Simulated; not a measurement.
# Screening in LiBr (Fm-3m)

Wanted: ε∞ of LiBr (Fm-3m) from perturbation theory, a sum over states and the RPA step of G0W0, with cost.

Main program and level: unnamed code; linear response on PBE, plane waves, PAW.

## (1) Starting point

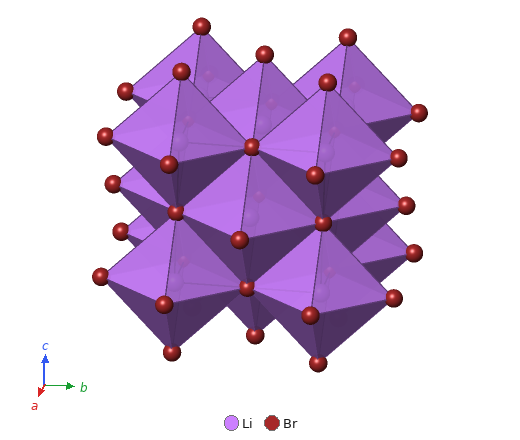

The starting structure, seen slightly off an axis (lithium purple, bromine red). This picture shows the conventional cell, with its axes. Some periodic images of atoms are drawn too.

The cell and positions come from the Crystallography Open Database and are kept as given unless a step says otherwise.

## (2) Response to a homogeneous field

ε∞ sets how strongly the crystal screens. Perturbation theory gives it with local fields and without a sum over empty bands.

This step: dielectric response by perturbation theory, PBE, plane waves, PAW; PAW set soft_1.

input.yaml

```yaml
crystal:
  lattice:
    - [0.0, 2.75065, 2.75065]
    - [2.75065, 0.0, 2.75065]
    - [2.75065, 2.75065, 0.0]
  atoms:
    - { symbol: Li, position: [0.0, 0.0, 0.0] }
    - { symbol: Br, position: [0.5, 0.5, 0.5] }
kpoints:
  mp_grid: { grid: [6, 6, 6] }
hamiltonian:
  xc: pbe
  pseudopotentials: { kind: paw, paw: { folder: soft_1 } }
scf:
  occupations: { method: fixed }
dielectric: {}
```

Launch:

```sh
$ dft run input.yaml --threads 24 --pin off --max-ram 82944MiB --backend cuda --events-out ev --progress --plain --runs-dir out --devices 1 --max-vram 78GiB
```

Numbers of over 12 decimals in the logs are rounded to 6 here.

What it wrote:

```text
GPUs: using 1 of 1 available (devices: 1).
Engine: dft, aarch64-unknown-linux-gnu
Pseudopotentials: kind: paw
Pseudopotential: Li, paw, valence charge 3, recommended cutoff 420 eV (normal), soft_1/Li.paw
Pseudopotential: Br, paw, valence charge 7, recommended cutoff 420 eV (normal), soft_1/Br.paw
Functional definition: PBE
  parameter kappa = 0.804
  parameter beta = 0.066725
  exchange = pbe_x(kappa = kappa, mu = beta*pi^2/3)
  correlation = pbe_c(beta = beta)
device memory: the entry about to start is reckoned to put 0.5 GiB on a device that reports 163.4 GiB free (of which the cap on the GPU budget leaves the run 78.0 GiB)
GPU FFT provider: cuFFT
GPU libraries: cuBLAS 13.8.1, cuFFT 12.4.0, cuSOLVER 12.3.2
GPU matrix products: emulated (plane waves: as basis.precision tells), large ones in fixed point in workspaces of 1.00 GiB
Crystal: 2 atoms, lattice volume = 41.623 Å³
Basis set: ecut = 420 eV, 869 PW (Γ), exchange–correlation on 54×54×54 points (8 copies of the dense FFT grid, shifted against one another)
Bands: 9, of which v1, the nominal top of the filled ones, is band 5 counted from 1 (4 counted from 0)
Symmetry: 48 space group operations
k-points: 30 of 216 (irreducible under 8 space group operations, time reversal used)
Non-local potential: Li, projectors of the file, l = 0: 3, l = 1: 2, l = 2: 1
Non-local potential: Br, projectors of the file, l = 0: 2, l = 1: 2, l = 2: 2
PAW form: soft (Blöchl's): semilocal exchange-correlation on the pseudo side does not see the compensation charge
PAW one-centre angular grid: Li, 110 points (default); XC on 96 Gauss nodes
PAW one-centre angular grid: Br, 110 points (default); XC on 64 Gauss nodes
Initial density: superposition of atomic densities (chi_scale 0.1, normalization cell, long waves kept (reshape's long-wave potential 0.00 eV rms))
Initial wavefunctions: pseudopotential atomic-orbital guess
GPU buffer pool allocated for 19683 grid points (all kernels)
GPU transforms: local potential and band sums: pruned to the plane-wave sphere, on 25×25×25
Functional: x = pbe(κ = 0.804, μ = 0.219515), c = pbe(β = 0.066725)
SCF iter   1: F=—  HF=-2990.973151 eV  |F-HF|=—  |Δ(HF+E_count)|=         —  Δρ=2.41e-2  dr2=1.80e-1  ethr=3.10e-3  ⟨swp⟩=4.5  Hψ=1533  notcnv=0  defer=30
preconditioner: auto → none  [insulator: Δε(μ)=4.559 eV  Ē_g=12.601 eV  n_scr=8 (ndim 8)  ℏωp=16.3 eV  f_vac=0.000  ε∞_Penn≈2.7]
SCF iter   2: F=—  HF=-2990.967081 eV  |F-HF|=—  |Δ(HF+E_count)|=   6.07e-3  Δρ=1.14e-2  dr2=3.58e-2  ethr=1.80e-3  ⟨swp⟩=2.0  Hψ=584  notcnv=0  defer=46
SCF iter   3: F=—  HF=-2990.972952 eV  |F-HF|=—  |Δ(HF+E_count)|=   5.87e-3  Δρ=2.09e-3  dr2=1.40e-3  ethr=3.58e-4  ⟨swp⟩=3.0  Hψ=487  notcnv=0  defer=50
SCF iter   4: F=—  HF=-2990.973217 eV  |F-HF|=—  |Δ(HF+E_count)|=   2.65e-4  Δρ=3.11e-4  dr2=3.45e-5  ethr=1.40e-5  ⟨swp⟩=2.4  Hψ=432  notcnv=0  defer=56
SCF iter   5: F=—  HF=-2990.973287 eV  |F-HF|=—  |Δ(HF+E_count)|=   7.02e-5  Δρ=2.73e-5  dr2=4.67e-7  ethr=3.45e-7  ⟨swp⟩=2.0  Hψ=426  notcnv=0  defer=56
SCF iter   6: F=—  HF=-2990.973270 eV  |F-HF|=—  |Δ(HF+E_count)|=   1.72e-5  Δρ=3.23e-6  dr2=4.10e-9  ethr=4.67e-9  ⟨swp⟩=2.0  Hψ=392  notcnv=0  defer=2
SCF iter   7: F=-2990.973270 eV  HF=-2990.973270 eV  |F-HF|=9.00e-11  |Δ(HF+E_count)|=   2.72e-9  Δρ=5.68e-7  dr2=8.88e-11  ethr=1.00e-12  ⟨swp⟩=3.2  Hψ=1596  notcnv=0
SCF 1 converged in 7 iterations: F = -2990.973270 eV  dr2 = 8.88e-11
  greatest PAW one-centre occupation: 1.000 electrons in one spin orbital (limit 2), on the Li atom at site 0 (counted from 0), in its partial waves of l = 0
the response reads at least the filled bands of the reference SCF and the lowest empty band at each k-point, and that SCF's band table does not vouch for those bands. The notice of the band table in this run's record says why
device memory: the entry about to start is reckoned to put 0.3 GiB on a device that reports 163.4 GiB free (of which the cap on the GPU budget leaves the run 78.0 GiB)
NSCF: frozen V_eff on 1 k-points
device memory: the entry about to start is reckoned to put 0.3 GiB on a device that reports 163.4 GiB free (of which the cap on the GPU budget leaves the run 78.0 GiB)
NSCF: frozen V_eff on 1 k-points
device memory: the entry about to start is reckoned to put 0.1 GiB on a device that reports 163.4 GiB free (of which the cap on the GPU budget leaves the run 78.0 GiB)
device memory: the entry about to start is reckoned to put 4.2 GiB on a device that reports 163.4 GiB free (of which the cap on the GPU budget leaves the run 78.0 GiB)
DFPT response loops at Γ: preconditioner auto → none (the input reference at scf.mixing.eps_inf says where Resta's filter doesn't serve); β = 0.50; Broyden in place of MSR1
── the response to a field inside a basis, on 6×6×6 k-points: an SCF that follows is theirs, and a resumed run solves both again ──
device memory: the entry about to start is reckoned to put 0.2 GiB on a device that reports 163.3 GiB free (of which the cap on the GPU budget leaves the run 78.0 GiB)
GPU FFT provider: cuFFT
GPU libraries: cuBLAS 13.8.1, cuFFT 12.4.0, cuSOLVER 12.3.2
GPU matrix products: emulated (plane waves: as basis.precision tells), large ones in fixed point in workspaces of 1.00 GiB
Bands: 6, of which v1, the nominal top of the filled ones, is band 5 counted from 1 (4 counted from 0)
k-points: 28 of 216 (irreducible under 12 space group operations)
Initial density: handed on by an earlier stage of this run
Initial wavefunctions: pseudopotential atomic-orbital guess (no wavefunctions were taken with the density)
GPU buffer pool allocated for 19683 grid points (all kernels)
GPU transforms: band sums: pruned to the plane-wave sphere, on 25×25×25
Eigensolver: Dense (28 Hₖ)
SCF iter   1: F=—  HF=-2990.973088 eV  |F-HF|=—  |Δ(HF+E_count)|=         —  Δρ=4.34e-5  dr2=2.81e-7  ethr=1.00e-1
preconditioner: auto → none  [insulator: Δε(μ)=5.225 eV  Ē_g=10.999 eV  n_scr=8 (ndim 8)  ℏωp=16.3 eV  f_vac=0.001  ε∞_Penn≈3.2]
SCF iter   2: F=-2990.973090 eV  HF=-2990.973089 eV  |F-HF|=5.37e-7  |Δ(HF+E_count)|=   1.50e-6  Δρ=2.15e-5  dr2=3.87e-8  ethr=2.81e-9
SCF 1 converged in 2 iterations: F = -2990.973090 eV  dr2 = 3.87e-8
device memory: the entry about to start is reckoned to put 0.1 GiB on a device that reports 163.2 GiB free (of which the cap on the GPU budget leaves the run 78.0 GiB)
device memory: the entry about to start is reckoned to put 0.3 GiB on a device that reports 163.2 GiB free (of which the cap on the GPU budget leaves the run 78.0 GiB)
DFPT response loops at Γ: mixed as the last ones told, above
SCF converged after 7 iterations
Free energy (F): -2990.973270 eV
Harris-Foulkes:  -2990.973270 eV  (|F-HF|=9.00e-11)
Internal energy: -2990.973270 eV  (E = F + TS)
E sigma→0 (E₀):  -2990.973270 eV
Fermi energy:    2.048858 eV
--- Per-component energies (eV) ---
  E_band       = -102.076388
  E_kinetic    = 148.480048
  E_local      = -299.620895  (includes V_loc(G=0)·N_el)
  E_nonlocal   = 31.635662
  E_hartree    = 80.707285
  E_xc         = -206.616449
  E_vxc        = -121.403503  (∫ρ·V_xc dr)
  E_paw        = -2337.634070  (= ΣΔE_a)
  E_vpaw       = -22.582600  (= ΣTr[D̂ρ^β])
  E_aug_tail   = 0.000252  (compensation charges beyond the density's cutoff)
  E_ewald      = -407.925104
  E_smearing   = -0.000000  (= −TS)
  E_closure    = -0.000000  (closes the sum)
  Σ components = -2990.973270   (vs F -2990.973270, Δ=0.00e0)
--- Band table (eV; the first three rows and the last of 30) ---
  k-point 0: bands = ["-42.3410", "-11.3835", "2.0489", "2.0489", "2.0489", "6.9876", "12.5616", "12.5616", "12.5616"]
  k-point 1: bands = ["-42.3408", "-11.2745", "1.1111", "1.9778", "1.9778", "7.7677", "11.6253", "12.0164", "12.0164"]
  k-point 2: bands = ["-42.3403", "-11.0399", "-0.2580", "1.8475", "1.8475", "7.9178", "10.6517", "10.6517", "12.5708"]
  k-point 29: bands = ["-42.3397", "-10.7261", "-0.4803", "0.3659", "0.9111", "9.1991", "10.3668", "11.8353", "12.5943"]
--- Dielectric response (ions clamped): 3 representative field directions + reference, inside a basis on a mesh of 216 k-points (Σ response iterations 12) ---
  ε∞ (high-frequency dielectric tensor):
        3.422548    -0.000000    -0.000000
       -0.000000     3.422548     0.000000
       -0.000000     0.000000     3.422548
  Born effective charges Z* (e; rows j = field, columns β = displacement):
    site 0:
         1.23856    0.00000   -0.00000
         0.00000    1.23856    0.00000
         0.00000   -0.00000    1.23856
    site 1:
        -1.23856   -0.00000    0.00000
        -0.00000   -1.23856   -0.00000
        -0.00000    0.00000   -1.23856
  Z* charge neutrality: 1.557e-3 e pre-enforcement
  solved inside a basis spanned on kpoints, on 6×6×6 k-points, its susceptibility summed on 10×10×10: ε∞ is read to err by 8.6e-3, Z* by 8.5e-3 e (field_mesh: kpoints solves on kpoints); Z* is corrected for what the basis lacks
```

Elapsed: 3 s, on 1 × NVIDIA GB200 (shared by 2 runs) with 24 threads of Arm Neoverse V2, shared host; peak memory 1.1 GiB; 14 s of CPU time.

In the SCF lines HF is the Harris–Foulkes energy and dr2 the Hartree energy of the density residual, in eV; the loop may stop once dr2 is under the threshold and the program's other checks hold. Hψ counts applications of the Hamiltonian.

This step gave:

| Item | Value |
| --- | --- |
| stated error of ε∞ | 0.0086 |

One over ε∞ averages 0.29, somewhat over the quarter of exact exchange in PBE0.

High-frequency dielectric tensor:

```
3.42 0.00 0.00
0.00 3.42 0.00
0.00 0.00 3.42
```

Born effective charge (e), principal values of the symmetric part by kind of site:

```tsv
atom	atoms with these values	low	middle	high	mean
Li1	1	1.24	1.24	1.24	1.24
Br2	1	-1.24	-1.24	-1.24	-1.24
```

In full for Li1:

```
1.24 0.00 0.00
0.00 1.24 0.00
0.00 0.00 1.24
```

## (3) Independent-particle spectrum

The independent-particle spectrum shows where the oscillator strength lies, before excitons and local fields.

This step: independent-particle optics on PBE, plane waves, PAW; PAW set soft_1.

input.yaml, the sections that differ from step 2:

```yaml
kpoints:
  mp_grid: { grid: [8, 8, 8] }
scf:
  occupations: { method: fixed }
  n_extra_bands: 28
output:
  optics: { e_range: [0, 25], de: 0.1, sigma: 0.2 }
# crystal, hamiltonian: as in step 2
# dielectric: removed
```

What it wrote:

```text
[...]
GPUs: using 1 of 1 available (devices: 1).
[...]
GPU FFT provider: cuFFT
GPU libraries: cuBLAS 13.8.1, cuFFT 12.4.0, cuSOLVER 12.3.2
[...]
Crystal: 2 atoms, lattice volume = 41.623 Å³
Basis set: ecut = 420 eV, 869 PW (Γ)
Bands: 33, of which v1, the nominal top of the filled ones, is band 5 counted from 1 (4 counted from 0)
Symmetry: 48 space group operations
[...]
k-points: 29 of 512
[...]
GPU buffer pool allocated for 19683 grid points (all kernels)
[...]
SCF iter   1: F=—  HF=-2990.973557 eV  |F-HF|=—  |Δ(HF+E_count)|=         —  Δρ=2.40e-2  dr2=1.73e-1  ethr=3.10e-3  ⟨swp⟩=4.0  Hψ=3509  notcnv=0  defer=712
[...]
SCF iter   8: F=-2990.973587 eV  HF=-2990.973587 eV  |F-HF|=4.55e-13  |Δ(HF+E_count)|=  1.96e-11  Δρ=2.44e-8  dr2=4.00e-13  ethr=1.00e-12  ⟨swp⟩=9.7  Hψ=6402  notcnv=0
SCF 1 converged in 8 iterations: F = -2990.973587 eV  dr2 = 4.00e-13
[...]
Optics k sum: 0 of 29 k-points
Optics k sum: 2 of 29 k-points
[...]
Optics k sum: 29 of 29 k-points
[...]
SCF converged after 8 iterations
Free energy (F): -2990.973587 eV
[...]
Internal energy: -2990.973587 eV  (E = F + TS)
E sigma→0 (E₀):  -2990.973587 eV
Fermi energy:    2.048466 eV
[...]
--- Band table (eV; the first three rows and the last of 29) ---
  k-point 0: bands = [... 1 lower, -11.3840, 2.0485, 2.0485, 2.0485, 6.9874, 12.5614, 12.5614, 12.5614, ... 24 higher]
  k-point 1: bands = [... 1 lower, -11.3208, 1.4643, 2.0063, 2.0063, 7.5139, 11.8162, 12.3770, 12.3770, ... 24 higher]
  k-point 2: bands = [... 1 lower, -11.1607, 0.3749, 1.9104, 1.9104, 8.0185, 11.2488, 11.2488, 11.7864, ... 24 higher]
  k-point 28: bands = [... 1 lower, -10.7278, -0.0884, -0.0884, 0.9100, 10.0611, 10.6204, 11.5014, 11.5014, ... 24 higher]
```

Run time: 2.4 s. Hardware: 1 × NVIDIA GB200 (shared by 2 runs) with 24 threads; peak memory 1 GiB.

Numbers from this step:

- ε∞ without local fields (xx, yy, zz): 3.735, 3.735, 3.735
- electrons in the f-sum (xx, yy, zz): 8.776, 8.776, 8.776
- bands in the explicit sum (the static value is completed to all bands): 33

The sum gives ε∞ = 3.73 without local fields.

The ε₂, xx=yy=zz has structure finer than the step of the table below, so its rows give means over 2 eV, whole bins alone (the curve runs from 0 to 25 eV). Peaks (eV: height): 7.6: 9.60, 8.7: 8.12.

Independent particles, no local fields, Gaussian width 0.2 eV. The ε₂, xx=yy=zz by photon energy; means over each step:

```tsv
photon energy (eV)	ε₂, xx=yy=zz
2	0
4	0.0134
6	2.81
8	6.73
10	5.19
12	1.67
14	0.705
16	0.657
18	0.624
20	0.417
22	0.206
24	0.164
```

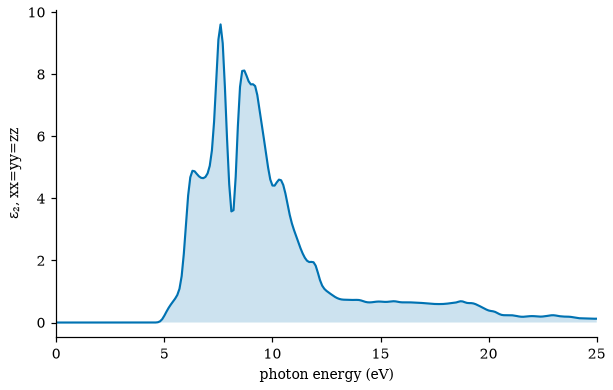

ε₂, xx=yy=zz, plotted against photon energy.

The loss function, xx=yy=zz has structure finer than the step of the table below, so its rows give means over 2 eV, whole bins alone (the curve runs from 0 to 25 eV). Peaks (eV: height): 20.5: 3.28.

Independent particles, no local fields, Gaussian width 0.2 eV. The loss function, xx=yy=zz by photon energy; means over each step:

```tsv
photon energy (eV)	loss function, xx=yy=zz
2	0
4	3.9e-4
6	0.0448
8	0.116
10	0.175
12	0.311
14	1.09
16	1.50
18	1.48
20	2.33
22	1.41
24	0.796
```

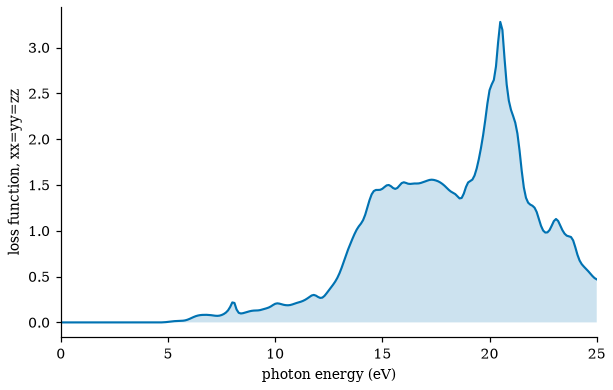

Loss function, xx=yy=zz against photon energy.

Independent particles, no local fields, Gaussian width 0.2 eV. Table of ε₁, xx=yy=zz by photon energy:

```tsv
photon energy (eV)	ε₁, xx=yy=zz
0	3.73
2	3.91
4	4.68
6	8.56
8	0.770
10	-1.49
12	-1.80
14	-0.382
16	0.0465
18	0.216
20	0.0496
22	0.346
24	0.407
```

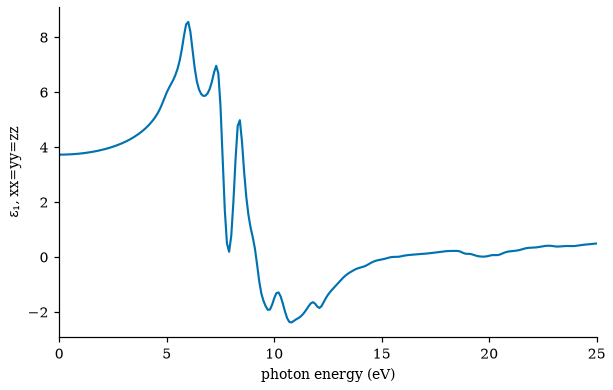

ε₁, xx=yy=zz against photon energy.

## (4) RPA screening from the G0W0 run

G0W0 replaces the xc potential by the self-energy, built once from these orbitals. Only a window of levels is corrected, while the sums run over the empty bands that the input names. This step takes PAW set soft_1 files.

This step: G0W0 on PBE, plane waves, PAW; PAW set soft_1.

input.yaml, the sections that differ from step 3:

```yaml
kpoints:
  mp_grid: { grid: [6, 6, 6] }
scf:
  occupations: { method: fixed }
gw:
  n_empty_bands: 267
  ecut_chi: 200.0
  qp_bands: [v2, c2]
  qp_kpoints: band_edges
  screening: { model: contour_deformation }
# crystal, hamiltonian: as in step 3
# output: removed
```

What it wrote:

```text
GPUs: using 1 of 1 available (devices: 1).
[...]
GPU FFT provider: cuFFT
GPU libraries: cuBLAS 13.8.1, cuFFT 12.4.0, cuSOLVER 12.3.2
[...]
Crystal: 2 atoms, lattice volume = 41.623 Å³
Basis set: ecut = 420 eV, 869 PW (Γ)
Bands: 9, of which v1, the nominal top of the filled ones, is band 5 counted from 1 (4 counted from 0)
Symmetry: 48 space group operations
[...]
k-points: 16 of 216
[...]
1     7     11.6253    -4.7398    -4.0188    -9.4092  0.8203    12.2808    12.2759  root
[...]
14     4      0.2888   -18.0684     2.3688   -13.8781  0.7879    -1.5792    -1.5328  root
    14     5      1.2181   -19.0038     2.1177   -15.1248  0.7948    -0.5808    -0.5432  root
    14     6      9.7268    -4.6929    -3.8604    -9.2420  0.8291    10.4202    10.4156  root
    14     7      9.9356    -5.2927    -3.8327    -9.8403  0.8254    10.6555    10.6504  root
[key lines of the parts left out:]
SCF converged after 6 iterations
Free energy (F): -2990.973283 eV
Fermi energy:    2.048908 eV
```

It took 7.9 s on 1 × NVIDIA GB200 (shared by 2 runs) with 24 threads; peak memory 1.2 GiB; 22 s of CPU time.

This step gave:

| Quantity | Value |
| --- | --- |
| bands summed | 272 |
| RPA ε∞ on this mesh (eigenvalues) | 3.163, 3.163, 3.163 |
| plane waves in the screening matrix | 283 |
| G0W0 gap on the mesh | 7.200 eV |
| k of the valence top | 0, 0, 0 |
| k of the conduction bottom | 0, 0, 0 |
| starting gap on the mesh | 4.939 eV |
| least direct G0W0 gap on the computed points | 7.200 eV |

The gap on the mesh goes from 4.94 eV to 7.20 eV, a correction of +2.26 eV. Between the two edge states, bare exchange in place of the xc potential would open the gap by 7.73 eV, and correlation takes back 5.47 eV.

Mean over the mesh in bins of 0.25 1/Å. Table of static inverse dielectric function, diagonal by length of q+G:

```tsv
length of q+G (Å⁻¹)	static inverse dielectric function, diagonal
0.33	0.344
0.76	0.416
1.24	0.525
1.74	0.638
2.51	0.795
3.02	0.854
3.50	0.895
4.01	0.928
4.50	0.950
4.99	0.965
5.75	0.980
6.25	0.986
6.76	0.991
7.18	0.994
```

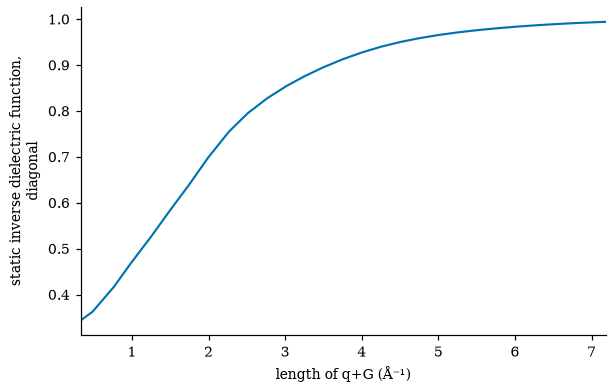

Static inverse dielectric function, diagonal, plotted against length of q+G.

## (5) The values together

Times are wall times on 1 × NVIDIA GB200 (shared by 2 runs) with 24 threads of Arm Neoverse V2, shared host, good to a factor of about two.

```tsv
method	mesh	ε∞, low	middle	high	mean	time
perturbation theory (local fields and xc kernel)	6×6×6 (response on 216 points)	3.42	3.42	3.42	3.42	3 s
sum over states (no local fields)	8×8×8	3.73	3.73	3.73	3.73	2.4 s
RPA with local fields, on the GW mesh	6×6×6	3.16	3.16	3.16	3.16	7.9 s
```

## (6) Summary of results

- perturbation theory (local fields and xc kernel): 3.42, 3.42, 3.42
- sum over states (no local fields): 3.73, 3.73, 3.73
- RPA with local fields, on the GW mesh: 3.16, 3.16, 3.16

Mean Born effective charge: Li1 1.24, Br2 -1.24 e. Distinct peaks of the ε₂, xx=yy=zz stand at 7.6 and 8.7 eV; the one at 7.6 eV is strongest. The loss function, xx=yy=zz has its highest peak at 20.5 eV. The sum without local fields gives 3.73 in the mean against 3.42 by perturbation theory; local fields lower ε∞ and the xc kernel gives part of it back, though the sum also carries the error of its own mesh. The RPA values on the 6×6×6 mesh average 0.92 times those of perturbation theory (means 3.16 and 3.42). Without the xc kernel RPA should lie a little lower, as the mean does. PBE usually puts the gap too low, which tends to raise ε∞. Ions are clamped, so the lattice part of the static constant is not in these numbers.

[Paths, hosts, dates, memory and timing lines, banners, echoed tables and standing remarks are left out of the program output.]

[Logs are printed without paths, hosts, clocks, repeated set-up lines and the standing remarks that a program may print on its own settings, such as how far it seeks lower states.]

[Runs of the session that timed out or met a known fault of the program may be left out.]

[Cells called generated may have been cut or substituted from an entry of the Crystallography Open Database or the Materials Project.]

[Hosts, paths, dates, database ids (printed as entryN), source tags and the programs' standing remarks are cut or masked in the printed files.]
